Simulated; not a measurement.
# Na3Cl: single points about a listed cell, part 2 of 2

A set of self-consistent runs on Na3Cl under further strains and shifts, swapped elements, other functionals, to map its energy surface near the listed cell.

DFT PBE, scalar-relativistic, plane waves, PAW.

## (5) Substitution of an element, cell strained: Na → Rb

Input file input.yaml:

```yaml
crystal:
  lattice:
    - [4.125920218, 0.0, 0.0]
    - [0.0, 4.125920218, 0.0]
    - [0.0, 0.0, 11.2271334576]
  atoms:
    - { symbol: Rb, position: [0.0, 0.0, 0.5] }
    - { symbol: Rb, position: [0.5, 0.5, 0.82566702] }
    - { symbol: Rb, position: [0.5, 0.5, 0.17433298] }
    - { symbol: Cl, position: [0.0, 0.0, 0.0] }
basis:
  ecutwfc: 420
kpoints:
  mp_grid: { grid: [10, 10, 4] }
hamiltonian:
  xc: pbe
scf:
  occupations: { method: gaussian, width: 0.1 }
output:
  forces: true
  stress: true
  eigenvalues: true
```

On the command line:

```bash
dft run input.yaml --threads 1 --pin off --max-ram 1331MiB --backend cpu --events-out ev --progress --plain --runs-dir out
```

What it wrote:

```text
Warning: RAYON_NUM_THREADS=1 ignored (pool sized by the plan → 1); use --threads N
Engine: dft, x86_64-unknown-linux-gnu
Pseudopotentials: kind: paw
Pseudopotential: Rb, paw, valence charge 9, recommended cutoff 420 eV (normal), Rb.paw
Pseudopotential: Cl, paw, valence charge 7, recommended cutoff 420 eV (normal), Cl.paw
Functional definition: PBE
  parameter kappa = 0.804
  parameter beta = 0.06672455060314922
  exchange = pbe_x(kappa = kappa, mu = beta*pi^2/3)
  correlation = pbe_c(beta = beta)
Crystal: 4 atoms, lattice volume = 191.122 Å³
Basis set: ecut = 420 eV, 3701 PW (Γ), exchange–correlation on 60×60×160 points (8 copies of the dense FFT grid, shifted against one another)
Bands: 21, of which v1, the nominal top of the filled ones, is band 17 counted from 1 (16 counted from 0)
Symmetry: 16 space group operations
Space group: P4/mmm (ITA 123), of the structure as read, at distance tolerance 5.8e-5 Å
k-points: 63 of 400
Non-local potential: Rb, projectors of the file, l = 0: 3, l = 1: 2, l = 2: 2
Non-local potential: Cl, projectors of the file, l = 0: 2, l = 1: 2, l = 2: 2
PAW form: soft (Blöchl's): semilocal exchange-correlation on the pseudo side does not see the compensation charge
PAW one-centre angular grid: Rb, 110 points (default); XC on 64 Gauss nodes
PAW one-centre angular grid: Cl, 110 points (default); XC on 64 Gauss nodes
Initial density: superposition of atomic densities (neutral atoms: chi_scale 0, normalization atom), corrected by the library's trained network
Initial wavefunctions: pseudopotential atomic-orbital guess
Functional: x = pbe(κ = 0.804, μ = 0.2195149727645171), c = pbe(β = 0.06672455060314922)
SCF iter   1: F=—  HF=-10884.852862 eV  |F-HF|=—  |Δ(HF+E_count)|=         —  Δρ=1.64e-3  dr2=6.47e-2  ethr=1.77e-3  ⟨swp⟩=8.2  Hψ=6738  notcnv=0
preconditioner: auto → Kerker (q_TF=auto, 2.046 Å⁻¹)  [metal: Δε(μ)=0.044 eV  Ē_g=11.504 eV  σ=0.100 eV  W_gap=0.24  n_scr=26 (ndim 8)  ℏωp=13.7 eV  f_vac=0.000  D(μ)=2.27/eV (n_scr^D=4)]
SCF iter   2: F=—  HF=-10884.848553 eV  |F-HF|=—  |Δ(HF+E_count)|=   4.31e-3  Δρ=1.17e-3  dr2=5.09e-2  ethr=1.90e-4  ⟨swp⟩=1.1  Hψ=1837  notcnv=0
SCF iter   3: F=—  HF=-10884.838979 eV  |F-HF|=—  |Δ(HF+E_count)|=   9.57e-3  Δρ=6.90e-4  dr2=1.63e-2  ethr=1.50e-4  ⟨swp⟩=1.5  Hψ=1349  notcnv=0  defer=1
SCF iter   4: F=—  HF=-10884.834542 eV  |F-HF|=—  |Δ(HF+E_count)|=   4.44e-3  Δρ=3.41e-4  dr2=1.58e-3  ethr=4.79e-5  ⟨swp⟩=1.7  Hψ=1404  notcnv=0  defer=1
SCF iter   5: F=—  HF=-10884.834398 eV  |F-HF|=—  |Δ(HF+E_count)|=   1.44e-4  Δρ=1.81e-4  dr2=2.37e-4  ethr=4.65e-6  ⟨swp⟩=2.5  Hψ=2379  notcnv=0  defer=1
SCF iter   6: F=—  HF=-10884.834427 eV  |F-HF|=—  |Δ(HF+E_count)|=   2.82e-5  Δρ=5.58e-5  dr2=2.59e-5  ethr=6.97e-7  ⟨swp⟩=2.3  Hψ=1751  notcnv=0  defer=1
SCF iter   7: F=—  HF=-10884.834423 eV  |F-HF|=—  |Δ(HF+E_count)|=   3.49e-6  Δρ=1.78e-5  dr2=2.38e-6  ethr=7.61e-8  ⟨swp⟩=2.0  Hψ=2122  notcnv=0  defer=3
SCF iter   8: F=—  HF=-10884.834423 eV  |F-HF|=—  |Δ(HF+E_count)|=   1.67e-8  Δρ=6.28e-6  dr2=2.24e-7  ethr=6.99e-9  ⟨swp⟩=1.8  Hψ=1404  notcnv=0  defer=3
SCF iter   9: F=-10884.834423 eV  HF=-10884.834423 eV  |F-HF|=6.69e-10  |Δ(HF+E_count)|=   2.76e-8  Δρ=1.84e-6  dr2=1.83e-8  ethr=2.94e-10  ⟨swp⟩=7.6  Hψ=6410  notcnv=0
SCF 1 converged in 9 iterations: F = -10884.834423 eV  dr2 = 1.83e-8
SCF converged after 9 iterations
Free energy (F): -10884.834423 eV
Harris-Foulkes:  -10884.834423 eV  (|F-HF|=6.69e-10)
Internal energy: -10884.824688 eV  (E = F + TS)
E sigma→0 (E₀):  -10884.829556 eV
Entropy (-TS):   -0.009735 eV (-2.434 meV/atom)
Fermi energy:    4.760152 eV
--- Per-component energies (eV) ---
  E_band       = -310.027475
  E_kinetic    = 737.833677
  E_local      = -2249.843700  (includes V_loc(G=0)·N_el)
  E_nonlocal   = 549.555429
  E_hartree    = 646.184039
  E_xc         = -498.374437
  E_vxc        = -532.069187  (∫ρ·V_xc dr)
  E_paw        = -8513.427736  (= ΣΔE_a)
  E_vpaw       = -107.871305  (= ΣTr[D̂ρ^β])
  E_aug_tail   = 0.000088  (compensation charges beyond the density's cutoff)
  E_ewald      = -1556.752047
  E_smearing   = -0.009735  (= −TS)
  E_closure    = 0.000000  (closes the sum)
  Σ components = -10884.834423   (vs F -10884.834423, Δ=0.00e0)
--- Forces (eV/Å), atoms counted from 1 ---
  atom   1  Rb    -0.00000000     0.00000000     0.00000000
  atom   2  Rb     0.00000000     0.00000000     0.23605700
  atom   3  Rb    -0.00000000     0.00000000    -0.23605700
  atom   4  Cl     0.00000000     0.00000000     0.00000000
  max |Σ_I F_I| component: 2.78e-17 eV/Å
--- Stress (GPa, compression-positive) ---
        1.323269      -0.000000       0.000000
       -0.000000       1.323269       0.000000
        0.000000       0.000000       1.618306
  P = ⅓ Tr σ = 1.4216 GPa (14.216 kbar)
--- Band table (eV; the first three rows and the last of 63) ---
  k-point 0: bands = ["-24.2445", "-24.2265", "-24.0622", "-11.7945", "-8.4002", "-8.3050", "-8.2161", "-8.2161", "-8.1813", "-8.1813", "-8.1149", "-8.0334", "-8.0334", "-0.3725", "0.2881", "0.2881", "2.6108", "4.4275", "4.9402", "6.7047", "7.0976"]
  k-point 1: bands = ["-24.2444", "-24.2266", "-24.0622", "-11.7945", "-8.4180", "-8.2726", "-8.2154", "-8.2154", "-8.1823", "-8.1823", "-8.1296", "-8.0332", "-8.0332", "-0.3762", "0.2881", "0.2881", "2.6989", "4.0418", "5.3522", "6.7584", "7.1324"]
  k-point 2: bands = ["-24.2443", "-24.2266", "-24.0622", "-11.7945", "-8.4307", "-8.2387", "-8.2145", "-8.2145", "-8.1833", "-8.1833", "-8.1508", "-8.0330", "-8.0330", "-0.3798", "0.2880", "0.2880", "2.8138", "3.7668", "5.6717", "6.8647", "6.9418"]
  k-point 62: bands = ["-24.2064", "-24.1900", "-24.0248", "-11.6207", "-8.5071", "-8.5071", "-8.4611", "-8.4611", "-8.3914", "-8.3122", "-8.3122", "-8.1626", "-8.1001", "-0.4091", "-0.4091", "-0.1387", "5.3895", "6.2533", "6.4567", "6.4567", "6.4842"]
```

Run time: 7.6 s. Hardware: 1 thread of an x86-64 CPU, shared host; peak memory 0.66 GiB.

## (6) Functional and cell changed: r2SCAN

Against the listed cell: strain xx, yy, zz, yz, xz, xy = -0.1, -0.1, -1.6, +0.0, +0.0, +0.0 %; atoms moved by 0.15 Å root mean square, at most 0.21 Å.

Input file input.yaml:

```yaml
crystal:
  lattice:
    - [3.4818491446, 0.0, 0.0]
    - [0.0, 3.4818491446, 0.0]
    - [0.0, 0.0, 9.3322328271]
  atoms:
    - { symbol: Na, position: [0.0, 0.0, 0.5] }
    - { symbol: Na, position: [0.5, 0.5, 0.8033066519] }
    - { symbol: Na, position: [0.5, 0.5, 0.1966933481] }
    - { symbol: Cl, position: [0.0, 0.0, 0.0] }
basis:
  ecutwfc: 500
kpoints:
  mp_grid: { grid: [12, 12, 6] }
hamiltonian:
  xc: r2scan
scf:
  occupations: { method: gaussian, width: 0.1 }
output:
  forces: true
  stress: true
  eigenvalues: true
  write_density: true
  write_potential: true
  elf: true
  volumetric_format: npy
```

On the command line:

```bash
dft run input.yaml --threads 1 --pin off --max-ram 1331MiB --backend cpu --events-out ev --progress --plain --runs-dir out
```

What it wrote:

```text
Warning: RAYON_NUM_THREADS=1 ignored (pool sized by the plan → 1); use --threads N
[... 2 set-up lines as earlier in the session ...]
Pseudopotential: Na, paw, valence charge 9, recommended cutoff 500 eV (meta_gga), Na.paw
Pseudopotential: Cl, paw, valence charge 7, recommended cutoff 500 eV (meta_gga), Cl.paw
Functional definition: r2SCAN
  parameter k0 = 0.174
  parameter k1 = 0.065
  parameter a1 = 4.9479
  exchange = r2scan_x(k0 = k0, k1 = k1, a1 = a1)
  correlation = r2scan_c
Crystal: 4 atoms, lattice volume = 113.137 Å³
Basis set: ecut = 500 eV, 2867 PW (Γ), exchange–correlation on 108×108×288 points (64 copies of the dense FFT grid, shifted against one another)
Bands: 21, of which v1, the nominal top of the filled ones, is band 17 counted from 1 (16 counted from 0)
[... 1 set-up line as earlier in the session ...]
Space group: P4/mmm (ITA 123), of the structure as read, at distance tolerance 4.8e-5 Å
k-points: 112 of 864
[... 3 set-up lines as earlier in the session ...]
PAW frozen core: Na, regenerated for the run's functional (the file was generated under x = pbe(κ = 0.804, μ = 0.2195149727645171), c = pbe(β = 0.06672455060314922))
PAW frozen core: Cl, regenerated for the run's functional (the file was generated under x = pbe(κ = 0.804, μ = 0.2195149727645171), c = pbe(β = 0.06672455060314922))
PAW one-centre angular grid: Na, 302 points (default); XC on 339 of its mesh's 2595 points in the sphere
PAW one-centre angular grid: Cl, 302 points (default); XC on 160 Gauss nodes
[... 2 set-up lines as earlier in the session ...]
Functional: x = r2scan, c = r2scan; τ floored in thin density (d = 2e-4 eV/Å³)
SCF iter   1: F=—  HF=-5552.894027 eV  |F-HF|=—  |Δ(HF+E_count)|=         —  Δρ=7.39e-3  dr2=5.88e-2  dr2_τ=1.12e-3  ethr=1.77e-3  ⟨swp⟩=5.9  Hψ=10396  notcnv=0
preconditioner: auto → Kerker (q_TF=auto, 2.233 Å⁻¹)  [metal: Δε(μ)=0.010 eV  Ē_g=6.907 eV  σ=0.100 eV  W_gap=0.06  n_scr=18 (ndim 8)  ℏωp=9.9 eV  f_vac=0.000  D(μ)=1.52/eV (n_scr^D=4)]
SCF iter   2: F=—  HF=-5552.896927 eV  |F-HF|=—  |Δ(HF+E_count)|=   2.90e-3  Δρ=2.95e-3  dr2=2.83e-2  dr2_τ=9.33e-4  ethr=1.73e-4  ⟨swp⟩=2.9  Hψ=5528  notcnv=0  defer=24
SCF iter   3: F=—  HF=-5552.895059 eV  |F-HF|=—  |Δ(HF+E_count)|=   1.87e-3  Δρ=1.13e-3  dr2=1.53e-2  dr2_τ=5.33e-5  ethr=8.34e-5  ⟨swp⟩=1.0  Hψ=2328  notcnv=0  defer=24
SCF iter   4: F=—  HF=-5552.891830 eV  |F-HF|=—  |Δ(HF+E_count)|=   3.23e-3  Δρ=6.40e-4  dr2=3.97e-3  dr2_τ=3.07e-5  ethr=4.51e-5  ⟨swp⟩=1.5  Hψ=2385  notcnv=0  defer=24
SCF iter   5: F=—  HF=-5552.890694 eV  |F-HF|=—  |Δ(HF+E_count)|=   1.14e-3  Δρ=4.32e-4  dr2=6.17e-4  dr2_τ=9.25e-6  ethr=1.17e-5  ⟨swp⟩=2.1  Hψ=2726  notcnv=0  defer=24
SCF iter   6: F=—  HF=-5552.890611 eV  |F-HF|=—  |Δ(HF+E_count)|=   8.31e-5  Δρ=2.30e-4  dr2=2.19e-4  dr2_τ=1.27e-6  ethr=1.82e-6  ⟨swp⟩=2.5  Hψ=4588  notcnv=0  defer=24
SCF iter   7: F=—  HF=-5552.890577 eV  |F-HF|=—  |Δ(HF+E_count)|=   3.42e-5  Δρ=9.08e-5  dr2=2.21e-5  dr2_τ=6.81e-7  ethr=6.44e-7  ⟨swp⟩=2.0  Hψ=2780  notcnv=0  defer=24
SCF iter   8: F=—  HF=-5552.890574 eV  |F-HF|=—  |Δ(HF+E_count)|=   3.05e-6  Δρ=3.79e-5  dr2=2.57e-6  dr2_τ=1.33e-7  ethr=6.51e-8  ⟨swp⟩=2.0  Hψ=3923  notcnv=0  defer=23
SCF iter   9: F=—  HF=-5552.890574 eV  |F-HF|=—  |Δ(HF+E_count)|=   3.19e-7  Δρ=1.14e-5  dr2=3.42e-7  dr2_τ=8.69e-9  ethr=7.55e-9  ⟨swp⟩=2.7  Hψ=3846  notcnv=0  defer=23
SCF iter  10: F=-5552.890574 eV  HF=-5552.890574 eV  |F-HF|=3.63e-9  |Δ(HF+E_count)|=   1.36e-8  Δρ=3.46e-6  dr2=2.18e-8  dr2_τ=4.93e-10  ethr=2.94e-10  ⟨swp⟩=10.0  Hψ=15442  notcnv=0
SCF 1 converged in 10 iterations: F = -5552.890574 eV  dr2 = 2.18e-8
SCF converged after 10 iterations
Free energy (F): -5552.890574 eV
Harris-Foulkes:  -5552.890574 eV  (|F-HF|=3.63e-9)
Internal energy: -5552.884026 eV  (E = F + TS)
E sigma→0 (E₀):  -5552.887300 eV
Entropy (-TS):   -0.006548 eV (-1.637 meV/atom)
Fermi energy:    3.397619 eV
--- Per-component energies (eV) ---
  E_band       = -754.613017
  E_kinetic    = 522.784325
  E_local      = -4446.519867  (includes V_loc(G=0)·N_el)
  E_nonlocal   = 375.980965
  E_hartree    = 1612.047270
  E_xc         = -213.156582
  E_vxc        = -298.734410  (∫ρ·V_xc dr)
  E_paw        = -1469.746891  (= ΣΔE_a)
  E_vpaw       = -154.080363  (= ΣTr[D̂ρ^β])
  E_aug_tail   = 0.000024  (compensation charges beyond the density's cutoff)
  E_vtau       = 21.858299  (kinetic-family band-sum trace: ∫τ·v_τ [+ j·A + Jᵃ·Aᵃ] dr)
  E_ewald      = -1934.058061
  E_core_change = -0.215209  (= ΣΔE_core)
  E_smearing   = -0.006548  (= −TS)
  E_closure    = 0.000000  (closes the sum)
  Σ components = -5552.890574   (vs F -5552.890574, Δ=0.00e0)
--- Forces (eV/Å), atoms counted from 1 ---
  atom   1  Na     0.00000000     0.00000000     0.00000000
  atom   2  Na     0.00000000     0.00000000     0.49682382
  atom   3  Na     0.00000000     0.00000000    -0.49682382
  atom   4  Cl    -0.00000000     0.00000000     0.00000000
  max |Σ_I F_I| component: 4.07e-20 eV/Å
--- Stress (GPa, compression-positive) ---
        0.420350       0.000000       0.000000
        0.000000       0.420350       0.000000
        0.000000       0.000000      -0.531538
  P = ⅓ Tr σ = 0.1031 GPa (1.031 kbar)
--- Band table (eV; the first three rows and the last of 112) ---
  k-point 0: bands = ["-52.4625", "-52.4621", "-51.9521", "-22.8668", "-22.8668", "-22.8657", "-22.8657", "-22.8605", "-22.8482", "-22.3709", "-22.3460", "-22.3460", "-13.9209", "-2.3218", "-0.4394", "-0.4394", "0.2858", "2.7410", "4.8577", "7.7760", "9.7824"]
  k-point 1: bands = ["-52.4625", "-52.4621", "-51.9521", "-22.8668", "-22.8668", "-22.8657", "-22.8657", "-22.8605", "-22.8481", "-22.3709", "-22.3460", "-22.3460", "-13.9209", "-2.3295", "-0.4394", "-0.4394", "0.3566", "2.5207", "5.1637", "7.6410", "9.7940"]
  k-point 2: bands = ["-52.4625", "-52.4621", "-51.9521", "-22.8667", "-22.8667", "-22.8657", "-22.8657", "-22.8607", "-22.8480", "-22.3709", "-22.3460", "-22.3460", "-13.9208", "-2.3446", "-0.4394", "-0.4394", "0.5261", "2.1277", "5.8310", "7.2264", "9.6950"]
  k-point 111: bands = ["-52.4596", "-52.4592", "-51.9489", "-22.8982", "-22.8982", "-22.8966", "-22.8966", "-22.8496", "-22.8401", "-22.3803", "-22.3803", "-22.3628", "-13.2991", "-2.1886", "-2.1886", "-1.2780", "6.1907", "6.1907", "6.6975", "6.7273", "7.8387"]
```

Wall time 20 s (1 thread of an x86-64 CPU, shared host); peak memory 0.88 GiB.

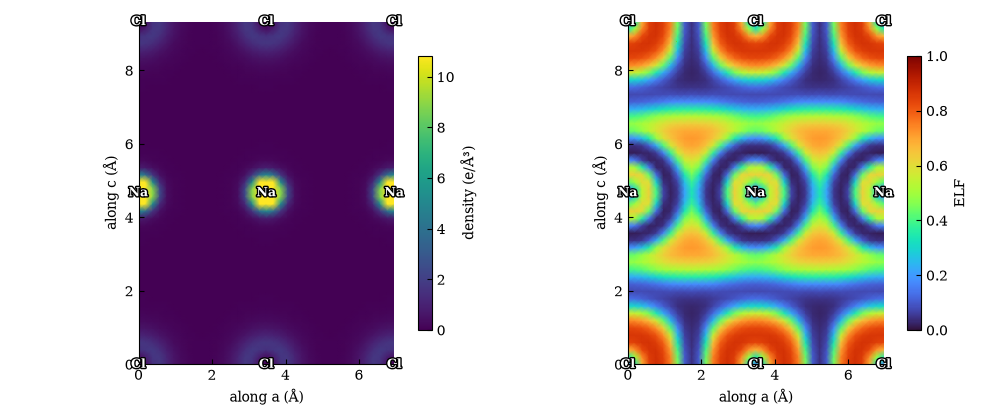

Density (left) and ELF (right) in a lattice plane of the grid's cell (edges 3.48 and 9.33 Å, at 0.000 of the third edge), which holds Na and Cl. Only atoms in the plane are labelled; the density scale stops at 10.83 e/Å³. Both are smooth fields of the valence electrons: close to the nuclei they are not physical.

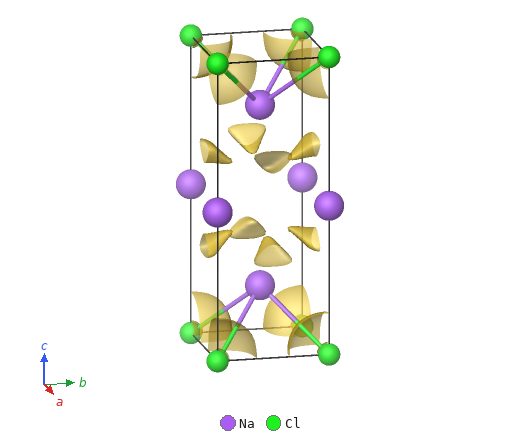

Surface of ELF = 0.66, drawn in one cell.

Outside the cores ELF peaks at 0.88 in the shell around Cl, 0.8 Å from Cl; 0.72 between the atoms, 2.2 Å from Na.

## (7) Summary of results

The summary covers parts 1 to 2.

```
step                                                case  energy (meV/atom)  pressure (GPa)  largest force (eV/Å)  gap on the mesh (eV)
   2                      a distortion of lower symmetry               +0.0             1.7                  0.42                  0.00
   3                a distortion that keeps the symmetry              +6.8*            -1.0                  0.48                  0.00
   5  substitution of an element, cell strained: Na → Rb                n/a             1.4                  0.24                  0.00
   6                 functional and cell changed: r2SCAN                n/a             0.1                  0.50                  0.00
```

Energies are counted from step 2, with the smearing taken to zero; a star marks another k mesh, which can shift energies by itself, so starred rows don't rank against the others. Other atoms or functionals have another zero of energy (n/a). A gap of 0.00 means none on the mesh at this level.

Among the distorted cells of the listed formula and level the largest force, 0.48 eV/Å, comes in step 3, shared by 2 atoms. The distorted cells of the listed formula and level show no gap on the mesh. Spin polarisation is off in the runs that give these values; a magnetic solution could lie lower.
